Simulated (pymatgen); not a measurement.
# X-ray and neutron powder patterns of MnH₄Br₂O₂

MnH₄Br₂O₂, monoclinic, space group C2/m (No. 12), a = 8.045 Å, b = 8.921 Å, c = 3.964 Å and β = 100.4° (computed by DFT). The two patterns below are simulations from the same structure, for Cu Kα radiation (1.5418 Å) and neutrons of 1.5402 Å (without magnetic scattering). The axis Q = 4π sin θ/λ doesn’t depend on the wavelength, so lines of the same planes stand at the same place.

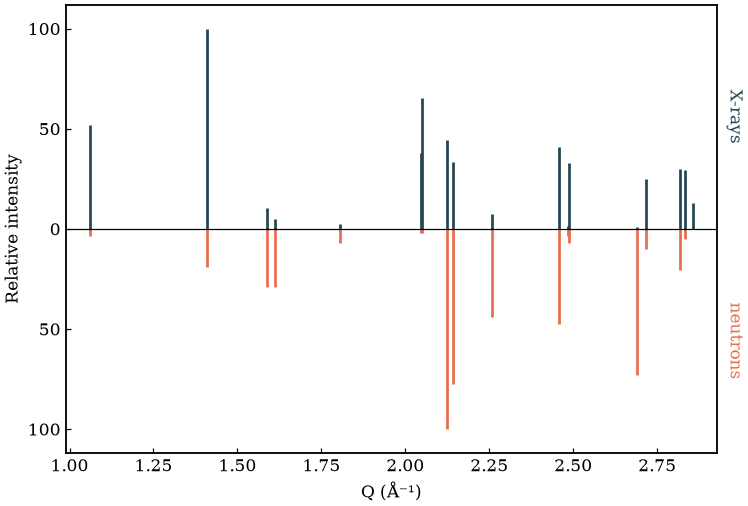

In the range that both cover, (020) (d = 4.460 Å) is the strongest line with X-rays and (220) (d = 2.960 Å) with neutrons. (131̄) goes from 1 % with X-rays to 73 % with neutrons. (020) goes from 100 % with X-rays to 19 % with neutrons. X-rays scatter from electrons, so Br with 35 of them outweighs H with 1, and the atoms' scattering falls off towards high Q. Neutrons scatter from nuclei, without such a fall-off, and with scattering lengths that have nothing to do with the number of electrons: 6.8 fm for Br, −3.7 fm for Mn, 5.8 fm for O and −3.7 fm for H. The negative sign of Mn and H means a phase opposite to that of the other nuclei. The X-ray pattern was computed with B factors of 0.3 to 0.7 Å², the neutron pattern with the atoms at rest. Both patterns are scaled to their strongest line in the range shown; lines under about 0.5 % are missing. The structure is taken as given: this run doesn't tell whether it is the form that the compound takes at room conditions.

Measured cost of the runs behind these results (pymatgen, MnH4Br2O2), all on 1 thread of Arm Neoverse V2, shared host:

| run | wall time |
| --- | --- |
| X-ray powder pattern | 1.3 s |
| neutron powder pattern | 1.3 s |
